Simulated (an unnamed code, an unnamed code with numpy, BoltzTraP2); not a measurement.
## RbO: |S| of electrons against n = N_ionised, fitted and tested on a withheld row

The database entry behind the starting cell has ideal inner coordinates that were not refined, so it need not match the best structure at ambient conditions.

System: RbO, 2 Rb and 2 O in the cell, space group Immm. Cell as run: a = 4.923, b = 4.923, c = 4.923 Å, angles 131.3, 107.7, 92.1°, 4 atoms. From the study “What limits the mobility in RbO”.

Method: DFT LDA, scalar-relativistic, plane waves, PAW (unnamed code). Settings shared by all rows: cutoff 420 eV. The relaxation-time mobilities include in-scattering, computed again from the inputs after a first pass without it. The continuum model cannot tell whether a carrier traps itself on a few atoms, as holes do in many halides and oxides. Two models stand side by side: the polaron model dresses the carrier and counts polar modes alone, while the relaxation-time model keeps the bare mass and adds acoustic and impurity scattering, so their mobilities need not agree. Hellwarth's formula also reads low where kT is well under the phonon energy, by about 3kT/2ħω. These are closed-form models on parabolic, isotropic bands, good for trends.

Parabolic valleys; elastic rates added, polar scattering with in-scattering (Rode's ladder).

The table, with one value held back:

```tsv
n = N_ionised (cm⁻³)	|S| of electrons (μV/K)
1.000e15	1054
1.000e16	856
1.000e17	?
1.000e18	476
1.000e19	288
1.000e20	124
```

What |S| of electrons should the row at n = N_ionised = 1.000e17 cm⁻³ hold? Fit a suitable law to the other rows.

**Law.** For a non-degenerate semiconductor the Seebeck coefficient moves by (k/e) ln 10 = 198 μV/K for each decade of carriers, a straight line in log10 n. Only rows with |S| over 200 μV/K (a picked bound, near the onset of degeneracy) and past any maximum of |S| are used. In symbols, S = c0 + c1 log10 n, with |S| of electrons in μV/K.

**Fit.** Least squares on 4 rows: the means are 17 for log10 n and 668.5 for the value; the sums about the means are Sxx = 10 and Sxy = -1912. So c1 = Sxy/Sxx = -191.2 and c0 = 668.5 − c1 × 17 = 3918.9.

```tsv
n = N_ionised (cm⁻³)	log10 n	computed	fit	computed − fit
1.000e15	15	1054	1050.9	3.1
1.000e16	16	856	859.7	-3.7
1.000e18	18	476	477.3	-1.3
1.000e19	19	288	286.1	1.9
```

The slope is -191 μV/K a decade, 96 % of the non-degenerate 198.

**Prediction.** At n = N_ionised = 1.000e17 cm⁻³, log10 n = 17, so the law predicts 668.5 μV/K. The computed value is 663 μV/K, 5.5 below the prediction (0.8 % of it). The row lies between fitted rows, so this is an interpolation. The miss is 2.1 times the rms residual of the fit, 2.7.

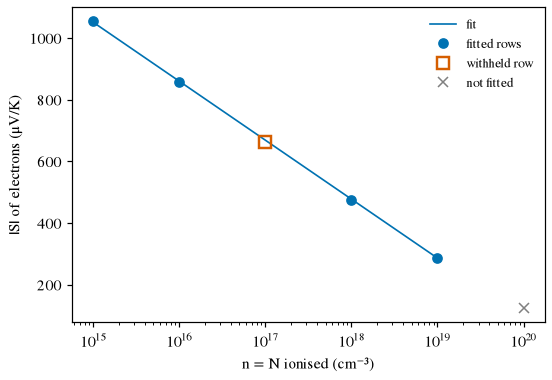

The rows, the fitted law and the withheld row.

Wall times in the study that this comes from, which may hold more runs than are used here (LDA, RbO, 4 atoms), all on 2 threads of Arm Neoverse V2, shared host:

| program | run | k-mesh | cutoff | dense mesh | runs | wall time |
| --- | --- | --- | --- | --- | --- | --- |
| unnamed code | SCF | 6×6×6 | 420 eV | – | 3 | 1.8 to 13 s each |
| unnamed code | cell relaxation | 8×8×8 | 420 eV | – | 3 | 8.2 to 42 s each |
| unnamed code | SCF, dense-mesh levels and bands, from a saved state | 8×8×8 | 420 eV | 12×12×12 | 1 | 13 s |
| unnamed code | SCF and states at listed k-points, from a saved state | 8×8×8 | 420 eV | – | 3 | 4.3 to 10 s each |
| BoltzTraP2 | BoltzTraP2 interpolation and integration | – | – | 12×12×12 | 1 | 3.3 s |
| unnamed code | relaxation of atoms and states at listed k-points | 6×6×6 | 420 eV | – | 8 | 8 to 10 s each |
| unnamed code | relaxation of atoms | 6×6×6 | 420 eV | – | 1 | 6.7 s |
| unnamed code | DFPT phonons | 8×8×8 | 420 eV | – | 1 | 4.2 min |

[Launcher and loader lines and one remark on files are left out of these logs.]

[Logs are printed without paths, hosts, clocks, repeated set-up lines and the standing remarks that a program may print on its own settings, such as how far it seeks lower states.]

[Hosts, paths, dates, database ids (printed as entryN), source tags and the programs' standing remarks are cut or masked in the printed files.]
